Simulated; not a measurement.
**TiAl3(100) (I4/mmm bulk, slab 6 Å thick) with one Nb in place of Ti in a 2 × 1 cell: what a tunnelling microscope would see**

Aim: relax TiAl3(100) (I4/mmm bulk, slab 6 Å thick) with one Nb in place of Ti in a 2 × 1 cell, then simulate its STM images at several biases.

Computed with an electronic-structure code (DFT PBE, scalar-relativistic, plane waves, PAW, unless a step's input says otherwise).

## Step 1: The system as given

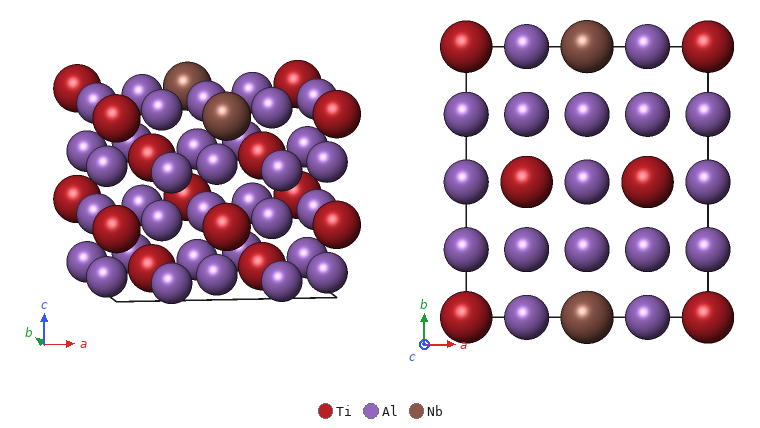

The starting structure, seen from the side (left, normal up) and from above (right) (titanium red, aluminium purple, niobium brown; 1×1 surface cells, with atoms on the cell's edges repeated; the outline under the slab is one cell, and the vacuum is left out).

Structure file:

```cif
data_structure
_symmetry_space_group_name_H-M 'P 1'
_symmetry_Int_Tables_number 1
_cell_length_a 7.6444
_cell_length_b 8.5613
_cell_length_c 25.7333
_cell_angle_alpha 90.000
_cell_angle_beta 90.000
_cell_angle_gamma 90.000
_cell_volume 1684.16
loop_
_atom_site_label
_atom_site_type_symbol
_atom_site_fract_x
_atom_site_fract_y
_atom_site_fract_z
_atom_site_occupancy
Ti1 Ti 0.25000 0.50000 0.38860 1
Ti2 Ti 0.75000 0.50000 0.38860 1
Al1 Al 0.25000 0.00000 0.38860 1
Al2 Al 0.75000 0.00000 0.38860 1
Al3 Al 0.00000 0.25000 0.38860 1
Al4 Al 0.50000 0.25000 0.38860 1
Al5 Al 0.00000 0.75000 0.38860 1
Al6 Al 0.50000 0.75000 0.38860 1
Ti3 Ti 0.00000 0.00000 0.46287 1
Ti4 Ti 0.50000 0.00000 0.46287 1
Al7 Al 0.00000 0.50000 0.46287 1
Al8 Al 0.50000 0.50000 0.46287 1
Al9 Al 0.25000 0.75000 0.46287 1
Al10 Al 0.75000 0.75000 0.46287 1
Al11 Al 0.25000 0.25000 0.46287 1
Al12 Al 0.75000 0.25000 0.46287 1
Ti5 Ti 0.25000 0.50000 0.53713 1
Ti6 Ti 0.75000 0.50000 0.53713 1
Al13 Al 0.25000 0.00000 0.53713 1
Al14 Al 0.75000 0.00000 0.53713 1
Al15 Al 0.00000 0.25000 0.53713 1
Al16 Al 0.50000 0.25000 0.53713 1
Al17 Al 0.00000 0.75000 0.53713 1
Al18 Al 0.50000 0.75000 0.53713 1
Ti7 Ti 0.00000 0.00000 0.61140 1
Nb1 Nb 0.50000 0.00000 0.61140 1
Al19 Al 0.00000 0.50000 0.61140 1
Al20 Al 0.50000 0.50000 0.61140 1
Al21 Al 0.25000 0.75000 0.61140 1
Al22 Al 0.75000 0.75000 0.61140 1
Al23 Al 0.25000 0.25000 0.61140 1
Al24 Al 0.75000 0.25000 0.61140 1
```

Slab cut from the bulk at the bulk's listed lattice constants, lower half held.

## Step 2: Relaxing the atoms

The input, input.yaml:

```yaml
crystal:
  lattice:
    - [7.64442708, 0.0, 0.0]
    - [0.0, 8.56133759, 0.0]
    - [0.0, 0.0, 25.7333203686]
  atoms:
    - { symbol: Ti, position: [0.25, 0.5, 0.3886012321] }
    - { symbol: Ti, position: [0.75, 0.5, 0.3886012321] }
    - { symbol: Al, position: [0.25, 0.0, 0.3886012321] }
    - { symbol: Al, position: [0.75, 0.0, 0.3886012321] }
    - { symbol: Al, position: [0.0, 0.25, 0.3886012321] }
    - { symbol: Al, position: [0.5, 0.25, 0.3886012321] }
    - { symbol: Al, position: [0.0, 0.75, 0.3886012321] }
    - { symbol: Al, position: [0.5, 0.75, 0.3886012321] }
    - { symbol: Ti, position: [0.0, 0.0, 0.4628670804] }
    - { symbol: Ti, position: [0.5, 0.0, 0.4628670804] }
    - { symbol: Al, position: [0.0, 0.5, 0.4628670804] }
    - { symbol: Al, position: [0.5, 0.5, 0.4628670804] }
    - { symbol: Al, position: [0.25, 0.75, 0.4628670804] }
    - { symbol: Al, position: [0.75, 0.75, 0.4628670804] }
    - { symbol: Al, position: [0.25, 0.25, 0.4628670804] }
    - { symbol: Al, position: [0.75, 0.25, 0.4628670804] }
    - { symbol: Ti, position: [0.25, 0.5, 0.5371329196] }
    - { symbol: Ti, position: [0.75, 0.5, 0.5371329196] }
    - { symbol: Al, position: [0.25, 0.0, 0.5371329196] }
    - { symbol: Al, position: [0.75, 0.0, 0.5371329196] }
    - { symbol: Al, position: [0.0, 0.25, 0.5371329196] }
    - { symbol: Al, position: [0.5, 0.25, 0.5371329196] }
    - { symbol: Al, position: [0.0, 0.75, 0.5371329196] }
    - { symbol: Al, position: [0.5, 0.75, 0.5371329196] }
    - { symbol: Ti, position: [0.0, 0.0, 0.6113987679] }
    - { symbol: Nb, position: [0.5, 0.0, 0.6113987679] }
    - { symbol: Al, position: [0.0, 0.5, 0.6113987679] }
    - { symbol: Al, position: [0.5, 0.5, 0.6113987679] }
    - { symbol: Al, position: [0.25, 0.75, 0.6113987679] }
    - { symbol: Al, position: [0.75, 0.75, 0.6113987679] }
    - { symbol: Al, position: [0.25, 0.25, 0.6113987679] }
    - { symbol: Al, position: [0.75, 0.25, 0.6113987679] }
basis:
  ecutwfc: 420.0
  fft_grid_basis: typed
kpoints:
  mp_grid: { grid: [4, 3, 1] }
hamiltonian:
  xc: pbe
  pseudopotentials: { kind: paw }
scf:
  occupations: { method: gaussian, width: 0.1 }
output:
  forces: true
  eigenvalues: true
efield:
  axis: 3
  dipole_correction: true
  ramp_width: 0.04
relax:
  adjacent_minimum: "off"
  f_tol: 0.04
  max_steps: 40
  constraints: [{ sites: [0, 1, 2, 3, 4, 5, 6, 7, 8, 9, 10, 11, 12, 13, 14, 15] }]
```

Run with:

```
dft run input.yaml --threads 4 --pin off --max-ram 8847MiB --backend cpu --events-out ev --progress --plain --runs-dir out
```

Log:

```text
Warning: RAYON_NUM_THREADS=4 ignored (pool sized by the plan → 4); use --threads N
Engine: dft, aarch64-unknown-linux-gnu
Pseudopotentials: kind: paw
Pseudopotential: Ti, paw, valence charge 12, recommended cutoff 420 eV (normal), Ti.paw
Pseudopotential: Al, paw, valence charge 3, recommended cutoff 420 eV (normal), Al.paw
Pseudopotential: Nb, paw, valence charge 13, recommended cutoff 420 eV (normal), Nb.paw
Functional definition: PBE
  parameter kappa = 0.804
  parameter beta = 0.06672455060314922
  exchange = pbe_x(kappa = kappa, mu = beta*pi^2/3)
  correlation = pbe_c(beta = beta)
Crystal: 32 atoms, lattice volume = 1684.156 Å³
Basis set: ecut = 420 eV, 32907 PW (Γ), exchange–correlation on 108×120×360 points (8 copies of the dense FFT grid, shifted against one another)
Bands: 117, of which v1, the nominal top of the filled ones, is band 85 counted from 1 (84 counted from 0)
Symmetry: 4 space group operations
Space group: Pmm2 (ITA 25), of the structure as read, at distance tolerance 1.2e-4 Å
k-points: 6 of 12
Non-local potential: Ti, projectors of the file, l = 0: 3, l = 1: 2, l = 2: 3, l = 3: 1
Non-local potential: Al, projectors of the file, l = 0: 2, l = 1: 2, l = 2: 1
Non-local potential: Nb, projectors of the file, l = 0: 3, l = 1: 2, l = 2: 2, l = 3: 1
PAW form: soft (Blöchl's): semilocal exchange-correlation on the pseudo side does not see the compensation charge
PAW one-centre angular grid: Ti, 590 points (default); XC on 64 Gauss nodes
PAW one-centre angular grid: Al, 110 points (default); XC on 64 Gauss nodes
PAW one-centre angular grid: Nb, 590 points (default); XC on 64 Gauss nodes
Initial density: superposition of atomic densities (neutral atoms: chi_scale 0, normalization atom), corrected by the library's trained network
Initial wavefunctions: pseudopotential atomic-orbital guess
Functional: x = pbe(κ = 0.804, μ = 0.2195149727645171), c = pbe(β = 0.06672455060314922)
SCF iter   1: F=—  HF=-34947.635181 eV  |F-HF|=—  |Δ(HF+E_count)|=         —  Δρ=3.02e-3  dr2=4.70e-1  ethr=1.77e-3  p=-0.012 e·Å  D=-1.29e-3 V/Å  ΔV_dip=0.03 eV  dr2_dipole=7.38e-2  V_vac-E_F(+/−)=4.39/4.35 eV  ⟨swp⟩=9.5  Hψ=3683  notcnv=0
efield: sawtooth ramp at fractional position 0.9800 (placed from the atoms, in the widest stretch of the axis that holds none; the zero of the levels goes with the place), width 0.0400; the density the first Hamiltonian is built on has a dipole p = -0.012 e·Å; the dipole correction subtracts the counter field D = -1.29e-3 V/Å, which shifts the + side's vacuum level by +0.03 eV against the − side's; the planar-averaged density in the ramp window peaks in size at 1.6e-6 e/Å³
preconditioner: auto → LDOS  [metal: Δε(μ)=0.029 eV  Ē_g=4.626 eV  σ=0.100 eV  W_gap=0.16  n_scr=190 (ndim 8)  ℏωp=9.3 eV  f_vac=0.595  D(μ)=22.94/eV (n_scr^D=102)  β→1.0]
SCF iter   2: F=—  HF=-34947.609318 eV  |F-HF|=—  |Δ(HF+E_count)|=   2.59e-2  Δρ=1.56e-3  dr2=7.73e-2  ethr=2.78e-4  p=0.014 e·Å  D=1.50e-3 V/Å  ΔV_dip=-0.04 eV  dr2_dipole=1.39e-3  V_vac-E_F(+/−)=4.32/4.36 eV  ⟨swp⟩=2.2  Hψ=1125  notcnv=0  defer=119
SCF iter   3: F=—  HF=-34947.606277 eV  |F-HF|=—  |Δ(HF+E_count)|=   3.04e-3  Δρ=5.47e-4  dr2=1.38e-2  ethr=4.57e-5  p=0.009 e·Å  D=1.01e-3 V/Å  ΔV_dip=-0.03 eV  dr2_dipole=4.51e-4  V_vac-E_F(+/−)=4.32/4.35 eV  ⟨swp⟩=2.0  Hψ=897  notcnv=0  defer=119
SCF iter   4: F=—  HF=-34947.605988 eV  |F-HF|=—  |Δ(HF+E_count)|=   2.89e-4  Δρ=1.54e-4  dr2=1.64e-3  ethr=8.18e-6  p=0.011 e·Å  D=1.16e-3 V/Å  ΔV_dip=-0.03 eV  dr2_dipole=1.65e-4  V_vac-E_F(+/−)=4.32/4.35 eV  ⟨swp⟩=2.2  Hψ=937  notcnv=0  defer=35
SCF iter   5: F=—  HF=-34947.605910 eV  |F-HF|=—  |Δ(HF+E_count)|=   7.87e-5  Δρ=6.16e-5  dr2=1.93e-4  ethr=9.72e-7  p=0.012 e·Å  D=1.30e-3 V/Å  ΔV_dip=-0.03 eV  dr2_dipole=2.08e-6  V_vac-E_F(+/−)=4.31/4.35 eV  ⟨swp⟩=2.2  Hψ=759  notcnv=0  defer=35
SCF iter   6: F=-34947.605904 eV  HF=-34947.605915 eV  |F-HF|=1.16e-5  |Δ(HF+E_count)|=   5.48e-6  Δρ=2.49e-5  dr2=2.05e-5  ethr=2.37e-8  p=0.012 e·Å  D=1.33e-3 V/Å  ΔV_dip=-0.03 eV  dr2_dipole=7.18e-8  V_vac-E_F(+/−)=4.31/4.35 eV  ⟨swp⟩=17.2  Hψ=4099  notcnv=0
SCF 1 converged in 6 iterations: F = -34947.605904 eV  dr2 = 2.05e-5
relax step   1: F+E_penalty+E_count = -34947.60590361 eV  Δ(F+E_penalty+E_count) = +0.000e0 eV  max|allowed force component| = 5.033e-1 eV/Å  Δτ_max = 0.0000 Å  (6 SCF iters, dr2 threshold 4.00e-5 eV, accepted)
[... 12 lines left out ...]
relax step   2: F+E_penalty+E_count = -34947.66273005 eV  Δ(F+E_penalty+E_count) = -5.683e-2 eV  max|allowed force component| = 9.238e-1 eV/Å  Δτ_max = 0.1415 Å  (6 SCF iters, dr2 threshold 1.58e-5 eV, accepted)
[... 8 lines left out ...]
relax step   3: F+E_penalty+E_count = -34947.71400085 eV  Δ(F+E_penalty+E_count) = -5.127e-2 eV  max|allowed force component| = 1.277e-1 eV/Å  Δτ_max = 0.0821 Å  (5 SCF iters, dr2 threshold 5.33e-5 eV, accepted)
[... 9 lines left out ...]
relax step   4: F+E_penalty+E_count = -34947.71531211 eV  Δ(F+E_penalty+E_count) = -1.311e-3 eV  max|allowed force component| = 2.697e-2 eV/Å  Δτ_max = 0.0109 Å  (6 SCF iters, accepted)
SCF converged after 6 iterations
Free energy (F): -34947.715312 eV
Harris-Foulkes:  -34947.715312 eV  (|F-HF|=3.04e-8)
Internal energy: -34947.597791 eV  (E = F + TS)
E sigma→0 (E₀):  -34947.656552 eV
Entropy (-TS):   -0.117521 eV (-3.673 meV/atom)
Fermi energy:    -0.003298 eV
Dipole field:    D = 0.000030 V/Å  (p = 0.000278 e·Å, saw-weighted, corrected)
Work function:   Φ+ = 4.3365 eV   Φ− = 4.3373 eV
Levels:          The Fermi level and band energies are counted from a zero that moves with the ramp; work functions are not
--- Per-component energies (eV) ---
  E_band       = -2799.340674
  E_kinetic    = 2825.596741
  E_local      = -93354.646703  (includes V_loc(G=0)·N_el)
  E_nonlocal   = 437.972978
  E_hartree    = 45214.882641
  E_xc         = -1795.730907
  E_vxc        = -1740.054862  (∫ρ·V_xc dr)
  E_paw        = -21628.365937  (= ΣΔE_a)
  E_vpaw       = -1397.997297  (= ΣTr[D̂ρ^β])
  E_aug_tail   = 0.000808  (compensation charges beyond the density's cutoff)
  E_efield     = 0.000000  (sawtooth field / dipole correction)
  E_vefield    = -0.000183  (∫n·V_field dr)
  E_ewald      = 33352.692586
  E_smearing   = -0.117521  (= −TS)
  E_closure    = -0.000000  (closes the sum)
  Σ components = -34947.715312   (vs F -34947.715312, Δ=0.00e0)
--- Forces (eV/Å), atoms counted from 1 ---
  atom   1  Ti     0.02787204     0.00000000     0.12221916
  atom   2  Ti    -0.02787204     0.00000000     0.12221916
  atom   3  Al     0.01069003     0.00000000     0.01977355
  atom   4  Al    -0.01069003     0.00000000     0.01977355
  atom   5  Al     0.00000000     0.15881115    -0.18658423
  atom   6  Al     0.00000000     0.16760800    -0.19455069
  atom   7  Al     0.00000000    -0.15881115    -0.18658423
  atom   8  Al     0.00000000    -0.16760800    -0.19455069
  atom   9  Ti     0.00000000     0.00000000     0.25707319
  atom  10  Ti     0.00000000     0.00000000     0.28118191
  atom  11  Al     0.00000000     0.00000000     0.00755696
  atom  12  Al     0.00000000     0.00000000     0.01762263
  atom  13  Al    -0.00910326     0.04032964    -0.02591380
  atom  14  Al     0.00910326     0.04032964    -0.02591380
  atom  15  Al    -0.00910326    -0.04032964    -0.02591380
  atom  16  Al     0.00910326    -0.04032964    -0.02591380
  atom  17  Ti    -0.00448982     0.00000000    -0.00255939
  atom  18  Ti     0.00448982     0.00000000    -0.00255939
  atom  19  Al     0.00611430     0.00000000    -0.00224623
  atom  20  Al    -0.00611430     0.00000000    -0.00224623
  atom  21  Al     0.00000000    -0.00167576     0.00715023
  atom  22  Al     0.00000000    -0.02697476     0.01073052
  atom  23  Al     0.00000000     0.00167576     0.00715023
  atom  24  Al     0.00000000     0.02697476     0.01073052
  atom  25  Ti     0.00000000     0.00000000    -0.00400566
  atom  26  Nb     0.00000000     0.00000000    -0.00683656
  atom  27  Al     0.00000000     0.00000000     0.00055976
  atom  28  Al     0.00000000     0.00000000     0.00641967
  atom  29  Al     0.00120453    -0.00443118    -0.00098390
  atom  30  Al    -0.00120453    -0.00443118    -0.00098390
  atom  31  Al     0.00120453     0.00443118    -0.00098390
  atom  32  Al    -0.00120453     0.00443118    -0.00098390
  max |Σ_I F_I| component: 1.53e-4 eV/Å
--- Band table (eV; the first three rows and the last of 6) ---
  k-point 0: bands = ["-56.9952", "-56.9941", "-56.9615", "-56.4701", "-56.4689", "-56.4626", "-56.4578", "-54.7362", "-33.4377", "-33.4349", "-33.4328", "-33.2063", "-33.1836", "-33.1678", "-33.1655", "-33.1635", "-33.1059", "-32.7962", "-32.7900", "-32.7890", "-32.7856", "-32.7850", "-32.7850", "-32.7628", "-32.7583", "-32.7414", "-32.7387", "-32.7300", "-32.7213", "-31.0040", "-30.7785", "-30.7162", "-9.5417", "-8.1590", "-7.9410", "-7.1230", "-7.1114", "-7.0731", "-6.6464", "-6.3780", "-5.8982", "-5.8811", "-5.7822", "-5.7546", "-5.0944", "-4.6289", "-4.6103", "-4.5325", "-4.4814", "-4.4751", "-4.1607", "-4.1604", "-3.6824", "-3.1144", "-2.6847", "-2.5849", "-2.5258", "-2.4796", "-2.3860", "-2.3235", "-1.7768", "-1.4785", "-1.4247", "-1.3587", "-1.3461", "-1.1823", "-1.1757", "-1.0955", "-1.0918", "-1.0831", "-0.9293", "-0.9185", "-0.8459", "-0.8065", "-0.7374", "-0.7251", "-0.7186", "-0.6684", "-0.6611", "-0.5277", "-0.3923", "-0.1706", "-0.0456", "-0.0422", "-0.0319", "-0.0108", "0.1137", "0.2055", "0.4712", "0.4855", "0.5066", "0.7102", "0.8382", "0.8793", "0.8966", "1.0793", "1.2142", "1.2387", "1.3454", "1.3778", "1.4172", "1.4379", "1.7669", "1.7822", "1.8668", "1.8715", "1.8849", "1.9704", "2.0832", "2.1021", "2.6814", "2.6927", "2.7313", "2.9072", "2.9376", "2.9487", "3.2117"]
[... 3 lines left out ...]
--- Relaxed structure (4 steps of the walk, 4 accepted, 0 SCFs on fresh bases) ---
  F+E_penalty+E_count = -34947.71531211 eV   max|allowed force component| = 2.697e-2 eV/Å
  atoms:
    - { symbol: Ti, position: [0.25, 0.49999999999999994, 0.3886012321] }
    - { symbol: Ti, position: [0.75, 0.49999999999999994, 0.3886012321] }
    - { symbol: Al, position: [0.25, 0.0, 0.3886012321] }
    - { symbol: Al, position: [0.75, 0.0, 0.3886012321] }
    - { symbol: Al, position: [0.0, 0.24999999999999997, 0.3886012321] }
    - { symbol: Al, position: [0.5, 0.24999999999999997, 0.3886012321] }
    - { symbol: Al, position: [0.0, 0.7499999999999999, 0.3886012321] }
    - { symbol: Al, position: [0.5, 0.7499999999999999, 0.3886012321] }
    - { symbol: Ti, position: [0.0, 0.0, 0.4628670804] }
    - { symbol: Ti, position: [0.5, 0.0, 0.4628670804] }
    - { symbol: Al, position: [0.0, 0.49999999999999994, 0.4628670804] }
    - { symbol: Al, position: [0.5, 0.49999999999999994, 0.4628670804] }
    - { symbol: Al, position: [0.25, 0.7499999999999999, 0.4628670804] }
    - { symbol: Al, position: [0.75, 0.7499999999999999, 0.4628670804] }
    - { symbol: Al, position: [0.25, 0.24999999999999997, 0.4628670804] }
    - { symbol: Al, position: [0.75, 0.24999999999999997, 0.4628670804] }
    - { symbol: Ti, position: [0.24929336348505407, 0.49999999999999994, 0.5381566722174169] }
    - { symbol: Ti, position: [0.7507066365149458, 0.49999999999999994, 0.5381566722174169] }
    - { symbol: Al, position: [0.24866246777424672, 0.0, 0.5378923639490987] }
    - { symbol: Al, position: [0.7513375322257532, 0.0, 0.5378923639490987] }
    - { symbol: Al, position: [-8.660405959201227e-36, 0.25074278093037033, 0.540188399414527] }
    - { symbol: Al, position: [0.5, 0.2518093417883981, 0.5398116130016053] }
    - { symbol: Al, position: [0.0, 0.7492572190696295, 0.540188399414527] }
    - { symbol: Al, position: [0.5, 0.7481906582116019, 0.5398116130016053] }
    - { symbol: Ti, position: [0.0, 0.0, 0.6128275017155789] }
    - { symbol: Nb, position: [0.5, 0.0, 0.6107344948357131] }
    - { symbol: Al, position: [0.0, 0.49999999999999994, 0.6132441805744813] }
    - { symbol: Al, position: [0.5, 0.49999999999999994, 0.6125081138266759] }
    - { symbol: Al, position: [0.2518402365090737, 0.755556126279019, 0.6151558834331248] }
    - { symbol: Al, position: [0.7481597634909262, 0.755556126279019, 0.6151558834331248] }
    - { symbol: Al, position: [0.2518402365090737, 0.24444387372098095, 0.6151558834331248] }
    - { symbol: Al, position: [0.7481597634909262, 0.24444387372098095, 0.6151558834331248] }
```

It took 2.3 min on 4 threads of Arm Neoverse V2, shared host; peak memory 4 GiB.

Step by step:

| step | energy from step 1 (eV/cell) | largest force component (eV/Å) |
| --- | --- | --- |
| 1 | 0.0000 | 0.5033 |
| 2 | -0.0568 | 0.9238 |
| 3 | -0.1081 | 0.1277 |
| 4 | -0.1094 | 0.0270 |

Step 1 is the start.

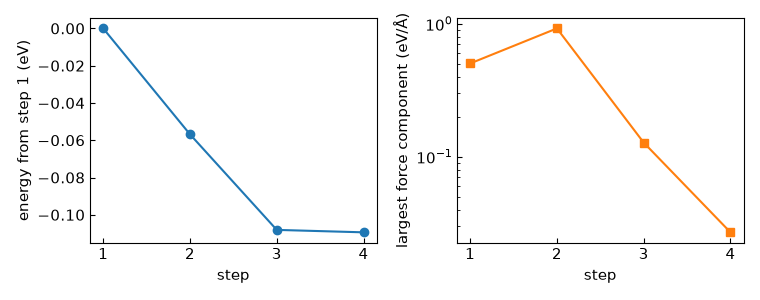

Energy and largest force along the relaxation.

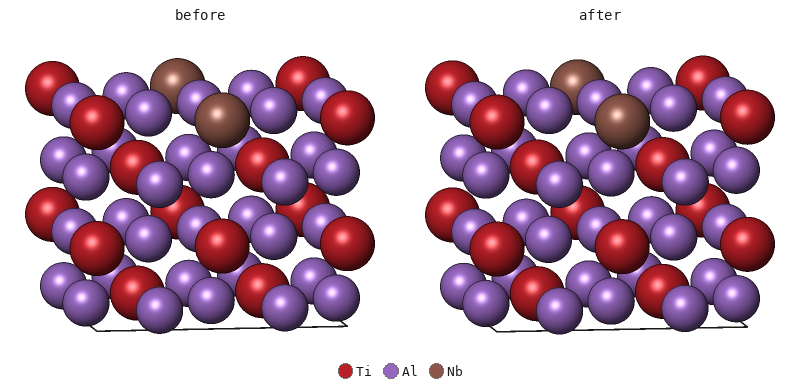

Before and after, at one scale.

A dipole layer in the vacuum cancels the field that periodic copies would set up if the slab's two faces differ.

Atoms 1, 2, 3, 4, 5, 6, 7, 8, 9, 10, 11, 12, 13, 14, 15, 16, counted from 1, stay fixed.

From the log: work function 4.34 eV.

(Continued in part 2 of 2.)
